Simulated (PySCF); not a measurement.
**C4H9NO2: NMR shifts at several levels of theory**

How much do the NMR shifts of C4H9NO2 (`CC(C)(C)[N+](=O)[O-]`) depend on the level of theory, and what does each level cost?

Computed with PySCF 2.14.0, with density-fitted response routines of our own, on a single molecule in the gas phase. Atoms are numbered from 0 throughout.

**The experiment to reproduce.**

From Pretsch, Buehlmann, Badertscher, Structure Determination of Organic Compounds, 4th ed. (2009), for a solution: 13C shift of C1 against TMS 85.2 ppm; 13C shift of C0, C2, C3 against TMS 26.9 ppm; 1H shift of H7, H8, H9, H10, H11 and 4 more against TMS 1.59 ppm.

The results are compared with them further down.

## (1) The molecule as given

16 atoms, charge 0, multiplicity 1; geometry from: GFN2-xTB. The atoms were then displaced at random by about 0.01 Å, so the start is not that level's minimum.

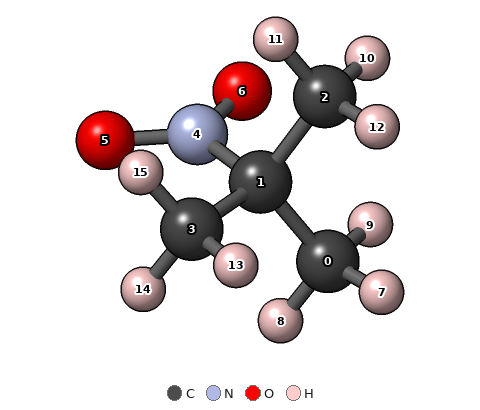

The starting geometry (carbon dark grey, nitrogen light blue, oxygen red, hydrogen pink), atoms numbered.

## (2) Geometry optimisation at PBE0-D3(BJ)/def2-SVP

What the job is given:

```
{"job": {"xc": "PBE0", "basis": "def2-SVP", "d3": "d3bj", "grid": 1, "shake": 0.01, "kind": "geom"}, "charge": 0, "multiplicity": 1}
C     -0.805650    -0.664160    -1.076620
C     -0.035390     0.019770     0.039080
C      1.096310     0.859240    -0.531100
C      0.490780    -0.986260     1.060190
N     -0.970840     0.979890     0.697550
O     -1.210740     0.841720     1.877750
O     -1.420070     1.858570     0.013800
H     -0.161200    -1.282920    -1.666000
H     -1.641430    -1.230520    -0.654860
H     -1.246550     0.115510    -1.731180
H      0.718650     1.631050    -1.172960
H      1.682980     1.337500     0.286650
H      1.764940     0.237570    -1.097930
H      1.117420    -1.689370     0.593260
H     -0.381310    -1.551350     1.489750
H      0.983050    -0.478640     1.883350
```

Command:

```bash
$ OMP_NUM_THREADS=1 python probes_run.py task.json out
```

One launch serves the whole session: the jobs run in the order shown.

The program printed:

```text
step   0  E = -362.29515534  max force = 0.049533
step   1  E = -362.30069000  max force = 0.007026
step   2  E = -362.30079558  max force = 0.004207
step   3  E = -362.30082188  max force = 0.003749
step   4  E = -362.30092304  max force = 0.001218
step   5  E = -362.30093065  max force = 0.001214
step   6  E = -362.30094161  max force = 0.000388
optimisation converged
```

It took 57 s on 1 thread of Arm Neoverse V1, shared host; peak memory 0.59 GiB.

Relaxation path:

```tsv
step	energy from step 0 (eV)	largest force component (eV/Å)
0	0.0000	2.5471
1	-0.1506	0.3613
2	-0.1535	0.2163
3	-0.1542	0.1928
4	-0.1569	0.0626
5	-0.1572	0.0624
6	-0.1575	0.0200
```

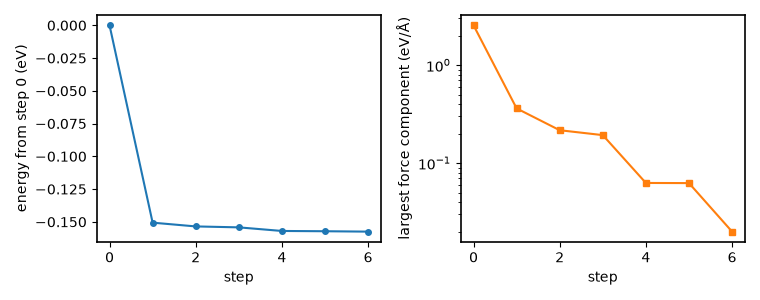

Energy and force, step by step.

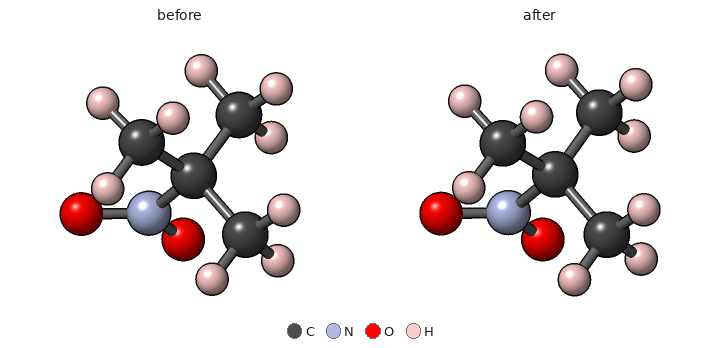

Before and after, at one scale.

Distances of close pairs at the start and the end, largest changes first:

```tsv
bond	before (Å)	after (Å)	change (Å)
C3–H13	1.051	1.100	+0.049
C1–N4	1.493	1.537	+0.043
C0–H7	1.070	1.100	+0.029
C3–H14	1.124	1.098	-0.027
C2–H10	1.073	1.098	+0.025
C2–H12	1.075	1.100	+0.025
C2–H11	1.114	1.100	-0.014
C3–H15	1.085	1.098	+0.013
```

The next job starts from the end point, and lists it.

```tsv
at the end point	value
point group (found at 0.08 Å tolerance)	Cs
rotational constants (GHz, main isotopes)	3.409, 2.536, 2.140
dipole moment (D)	3.64
```

## (3) NMR shieldings: PBE0/def2-SVP

What the job is given:

```
{"job": {"kind": "nmr", "xc": "PBE0", "basis": "def2-SVP", "pop": true}, "charge": 0, "multiplicity": 1}
C     -0.806582    -0.900445    -1.160811
C     -0.006146    -0.247145    -0.039761
C      1.136026     0.599307    -0.589581
C      0.477749    -1.261101     0.978664
N     -0.967424     0.732003     0.651968
O     -1.205360     0.571913     1.824517
O     -1.427255     1.612032    -0.038291
H     -0.152626    -1.578544    -1.727833
H     -1.643794    -1.489067    -0.756627
H     -1.206620    -0.139264    -1.843646
H      0.753677     1.366521    -1.275619
H      1.687420     1.094271     0.223885
H      1.837951    -0.047930    -1.135001
H      1.151989    -1.971134     0.477469
H     -0.359446    -1.821376     1.415304
H      1.026234    -0.776541     1.797452
```

Method: GIAO PBE0/def2-SVP NMR shielding, non-relativistic, gas phase.

The program printed:

```text
coarse grid: 13160 points
cycle   1  E = -361.9754140533  dE =  1.083e+00  |g| = 1.160e+00  |ddm| = 4.100e+00
cycle   2  E = -361.4874143591  dE =  4.880e-01  |g| = 2.064e+00  |ddm| = 2.436e+00
cycle   3  E = -362.2242641655  dE = -7.368e-01  |g| = 1.189e-01  |ddm| = 1.636e+00
cycle   4  E = -362.2266912326  dE = -2.427e-03  |g| = 7.178e-02  |ddm| = 1.917e-01
cycle   5  E = -362.2278907507  dE = -1.200e-03  |g| = 1.838e-02  |ddm| = 8.343e-02
cycle   6  E = -362.2279421895  dE = -5.144e-05  |g| = 9.998e-03  |ddm| = 2.194e-02
cycle   7  E = -362.2279607251  dE = -1.854e-05  |g| = 2.521e-03  |ddm| = 9.634e-03
cycle   8  E = -362.2279620196  dE = -1.295e-06  |g| = 4.049e-04  |ddm| = 2.594e-03
final grid: 126592 points
cycle   9  E = -362.2891789777  dE = -2.128e-05  |g| = 1.266e-02  |ddm| = 3.642e-02
cycle  10  E = -362.2891265489  dE =  5.243e-05  |g| = 2.103e-02  |ddm| = 2.876e-02
cycle  11  E = -362.2892114708  dE = -8.492e-05  |g| = 1.974e-03  |ddm| = 1.798e-02
cycle  12  E = -362.2892123119  dE = -8.411e-07  |g| = 2.289e-04  |ddm| = 1.703e-03
cycle  13  E = -362.2892123166  dE = -4.722e-09  |g| = 1.817e-04  |ddm| = 3.660e-04
cycle  14  E = -362.2892123223  dE = -5.709e-09  |g| = 7.272e-05  |ddm| = 1.978e-04
cycle  15  E = -362.2892123234  dE = -1.033e-09  |g| = 1.607e-05  |ddm| = 7.203e-05
cycle  16  E = -362.2892123234  dE = -5.434e-11  |g| = 1.588e-06  |ddm| = 1.560e-05
converged SCF energy = -362.2892123234

GIAO shielding tensors (ppm)
atom      isotropic    diamagn.    paramagn.     s11        s22        s33       span
  0 C      165.065     244.965     -79.899    147.530    156.057    191.609     44.079
  1 C      114.528     247.958    -133.430     84.989     89.537    169.057     84.068
  2 C      165.101     245.585     -80.483    147.784    156.061    191.459     43.675
  3 C      167.992     246.175     -78.183    158.304    159.847    185.826     27.522
  4 N     -136.884     325.984    -462.868   -243.005   -234.417     66.770    309.775
  5 O     -284.632     390.295    -674.927   -690.857   -381.652    218.615    909.472
  6 O     -253.301     393.360    -646.661   -604.632   -389.674    234.403    839.034
  7 H       30.363      30.120       0.244     27.365     28.251     35.475      8.110
  8 H       30.159      29.903       0.256     26.118     28.458     35.901      9.784
  9 H       29.438      30.068      -0.630     25.526     28.180     34.607      9.080
 10 H       29.414      30.443      -1.029     25.514     28.140     34.587      9.073
 11 H       30.173      30.591      -0.418     26.139     28.450     35.931      9.792
 12 H       30.363      30.581      -0.217     27.342     28.279     35.469      8.128
 13 H       30.490      30.346       0.144     26.951     28.897     35.622      8.671
 14 H       29.757      30.158      -0.401     26.447     27.446     35.378      8.932
 15 H       29.830      30.473      -0.644     26.400     27.638     35.450      9.050
```

Run time: 15 s. Hardware: 1 thread of Arm Neoverse V1, shared host; peak memory 0.81 GiB.

The references, computed at this level on geometries of the same kind, shield at (ppm): 1H TMS 31.34, 13C TMS 193.7, 15N NH3 269.8, 17O H2O 343.0. Their shielding less the atom's gives the shift. The references are single molecules in the gas phase, so shifts against H2O, NH3, PH3, H3PO4 or CFCl3 are not on the usual liquid scales and can be off by tens of ppm. Atoms listed in one row are averaged.

```tsv
atoms	environment	σ (ppm)	δ (ppm)	measured
C1	fully substituted sp3 carbon bonded to N	114.5	79.2	85.2
C0, C2, C3	methyl carbon	166.1	27.7	26.9
H7, H8, H9, H10, H11 and 4 more	hydrogen on a methyl carbon	30.00	1.34	1.59
N4	nitro nitrogen	-136.9	406.7	–
O5, O6	oxygen bonded to N	-269.0	612.0	–
```

Measured values: solution, not stated per compound (mostly CDCl3 or CCl4); Pretsch, Buehlmann, Badertscher, Structure Determination of Organic Compounds, 4th ed. (2009), against TMS.

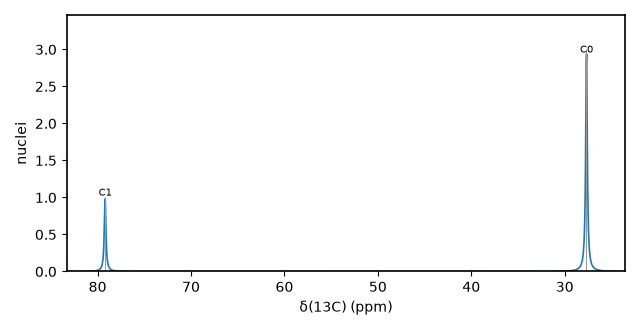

13C lines at the computed shifts, without couplings. Lines are broadened to a width of 0.21 ppm (Lorentzian).

Charges from the same density, by scheme (e):

```tsv
atoms	Mulliken	IAO	Hirshfeld	ESP fit
C0, C2, C3	0.02	-0.41	-0.12	-0.51
C1	-0.33	0.11	0.07	0.43
N4	0.24	0.56	0.27	0.73
O5, O6	-0.24	-0.38	-0.19	-0.44
```

Mulliken charges:

C0 0.01; C1 -0.33; C2 0.01; C3 0.04; N4 0.24; O5 -0.24; O6 -0.25; H7 0.05; H8 0.06; H9 0.07; H10 0.07; H11 0.06; H12 0.05; H13 0.05; H14 0.06; H15 0.06

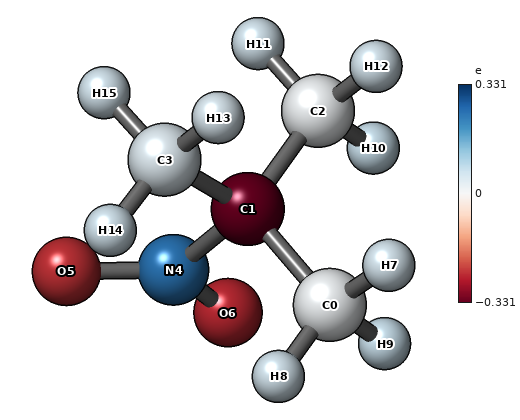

Mulliken charges, as colours on the atoms.

Mayer bond orders: C0–C1 1.03, C1–C2 1.03, C1–C3 1.05, C1–N4 0.76, N4–O5 1.59, N4–O6 1.54.

## (4) Shielding tensors: PBE0/def2-TZVP

The job, as its differences from that of step 3:

```diff
@@ -1,2 +1,2 @@
-{"job": {"kind": "nmr", "xc": "PBE0", "basis": "def2-SVP", "pop": true}, "charge": 0, "multiplicity": 1}
+{"job": {"kind": "nmr", "xc": "PBE0", "basis": "def2-TZVP", "pop": true}, "charge": 0, "multiplicity": 1}
 C     -0.806582    -0.900445    -1.160811
```

Method: GIAO PBE0/def2-TZVP NMR shielding, non-relativistic, gas phase.

The program printed:

```text
coarse grid: 13160 points
cycle   1  E = -362.4622064746  dE =  1.107e+00  |g| = 1.166e+00  |ddm| = 3.002e+00
cycle   2  E = -361.9606456842  dE =  5.016e-01  |g| = 2.149e+00  |ddm| = 1.905e+00
cycle   3  E = -362.7017504469  dE = -7.411e-01  |g| = 1.380e-01  |ddm| = 1.274e+00
cycle   4  E = -362.7047001670  dE = -2.950e-03  |g| = 8.670e-02  |ddm| = 1.771e-01
cycle   5  E = -362.7062261178  dE = -1.526e-03  |g| = 3.194e-02  |ddm| = 7.502e-02
cycle   6  E = -362.7063955927  dE = -1.695e-04  |g| = 1.099e-02  |ddm| = 2.529e-02
cycle   7  E = -362.7064171532  dE = -2.156e-05  |g| = 2.650e-03  |ddm| = 8.320e-03
cycle   8  E = -362.7064186018  dE = -1.449e-06  |g| = 4.124e-04  |ddm| = 2.452e-03
final grid: 126592 points
cycle   9  E = -362.6968357897  dE = -6.370e-05  |g| = 1.307e-02  |ddm| = 8.818e-02
cycle  10  E = -362.6967811398  dE =  5.465e-05  |g| = 2.181e-02  |ddm| = 2.399e-02
cycle  11  E = -362.6968672429  dE = -8.610e-05  |g| = 2.234e-03  |ddm| = 1.445e-02
cycle  12  E = -362.6968681962  dE = -9.534e-07  |g| = 3.496e-04  |ddm| = 1.397e-03
cycle  13  E = -362.6968682181  dE = -2.182e-08  |g| = 1.860e-04  |ddm| = 5.496e-04
cycle  14  E = -362.6968682232  dE = -5.162e-09  |g| = 9.978e-05  |ddm| = 1.679e-04
cycle  15  E = -362.6968682250  dE = -1.737e-09  |g| = 2.643e-05  |ddm| = 7.638e-05
cycle  16  E = -362.6968682251  dE = -1.345e-10  |g| = 3.258e-06  |ddm| = 1.937e-05
converged SCF energy = -362.6968682251

GIAO shielding tensors (ppm)
atom      isotropic    diamagn.    paramagn.     s11        s22        s33       span
  0 C      156.555     247.260     -90.705    137.466    146.112    186.085     48.619
  1 C      101.935     244.909    -142.974     73.419     76.019    156.367     82.947
  2 C      156.583     247.968     -91.385    137.755    146.067    185.926     48.172
  3 C      159.530     246.550     -87.020    148.899    149.389    180.301     31.402
  4 N     -166.601     305.524    -472.125   -279.337   -270.876     50.408    329.745
  5 O     -316.409     397.276    -713.685   -713.292   -418.218    182.284    895.576
  6 O     -287.233     399.445    -686.679   -633.973   -428.154    200.427    834.400
  7 H       30.418      30.674      -0.256     27.561     28.354     35.340      7.779
  8 H       30.198      29.968       0.230     26.335     28.613     35.647      9.312
  9 H       29.435      30.229      -0.794     25.707     28.230     34.369      8.662
 10 H       29.408      30.660      -1.252     25.692     28.187     34.343      8.651
 11 H       30.213      30.563      -0.350     26.363     28.600     35.676      9.313
 12 H       30.417      31.102      -0.685     27.533     28.383     35.335      7.802
 13 H       30.546      30.661      -0.115     27.149     28.957     35.531      8.383
 14 H       29.736      30.148      -0.412     26.710     27.534     34.965      8.255
 15 H       29.810      30.231      -0.421     26.664     27.723     35.044      8.379
```

It took 41 s on 1 thread of Arm Neoverse V1, shared host; peak memory 1.4 GiB.

This run: δ C1 84.7, C0 29.1, N4 432.5, O5 634.4, H7 1.46 ppm (means over like atoms).

(Continued in part 2 of 2.)
